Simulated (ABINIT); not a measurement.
Two runs on BAs (F-43m).

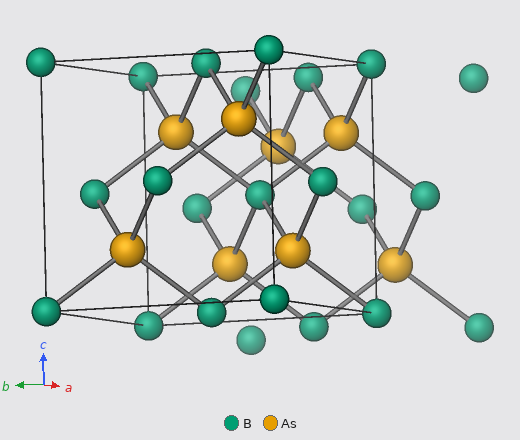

The structure (boron teal, arsenic orange). Bonds to atoms that aren't drawn are left out. 2×1×1 conventional cells are drawn. Some periodic images of atoms are drawn too.

```xyz
2
Lattice="0.0000 2.3885 2.3885 2.3885 0.0000 2.3885 2.3885 2.3885 0.0000" Properties=species:S:1:pos:R:3 pbc="T T T"
B     0.0000    0.0000    0.0000
As    1.1942    1.1942    1.1942
```

The cell and positions come from the Crystallography Open Database and are kept as given unless a step says otherwise.

The first (ABINIT, G0W0 on PBE, norm-conserving files, 4×4×4 mesh, 74 bands, screening to 163.3 eV, Godby-Needs plasmon pole) moved the gap on the mesh from 1.45 eV to 1.91 eV.

**Question.** What gap does the second give (ABINIT, self-consistent COHSEX on PBE, norm-conserving files, 4×4×4 mesh, 74 bands, screening to 163.3 eV, static, carried to self-consistency)?

2.77 eV, that is +0.86 eV from the first. The static self-energy lacks the factor Z, and iterating it weakens the screening, so it overshoots.

A denser mesh or path gives a starting gap of 1.21 eV: the GW mesh misses a band edge, so its gaps are not the fundamental one.

The 4×4×4 mesh is coarse for this cell, which bears on the long-range parts of exchange and screening.

Wall times in the study that this comes from, which may hold more runs than are used here (ABINIT, PBE, BAs, 2 atoms, cutoff 44 Ha), all on 4 MPI ranks of Arm Neoverse V1, shared host:

| run | k-mesh | bands | screening cutoff | frequencies | runs | wall time |
| --- | --- | --- | --- | --- | --- | --- |
| SCF | 8×8×8 | – | – | – | 1 | 16 s |
| states at fixed density | 4×4×4 | 82 | – | – | 1 | 29 s |
| screening | 4×4×4 | 74 | 6 Ha | plasmon pole | 1 | 12 s |
| G0W0 self-energy | 4×4×4 | 74 | 6 Ha | plasmon pole | 1 | 4.8 s |
| self-consistent COHSEX self-energy, one cycle | 4×4×4 | 74 | 6 Ha | – | 6 | 35 to 36 s each |
| screening, one cycle | 4×4×4 | 74 | 6 Ha | – | 10 | 3.7 to 10 s each |

Each time is that of one step. Some steps read the files of earlier runs, which need not all be listed here.

[Paths, hosts, dates, memory and timing lines, banners, echoed tables and standing remarks are left out of the program output.]

[Logs are printed without paths, hosts, clocks, repeated set-up lines and the standing remarks that a program may print on its own settings, such as how far it seeks lower states.]

[Runs of the session that timed out or met a known fault of the program may be left out.]

[Hosts, paths, dates, database ids (printed as entryN), source tags and the programs' standing remarks are cut or masked in the printed files.]

[G0W0 gaps are taken among the corrected bands and points alone; a level outside them can change the order at an edge.]

[Where the unnamed code stands beside ABINIT at settings called matched, ABINIT's density can come from a denser mesh and the files from another edition; pairs whose starting gaps differed by over 0.03 eV were left out, so agreement reads better than it is.]
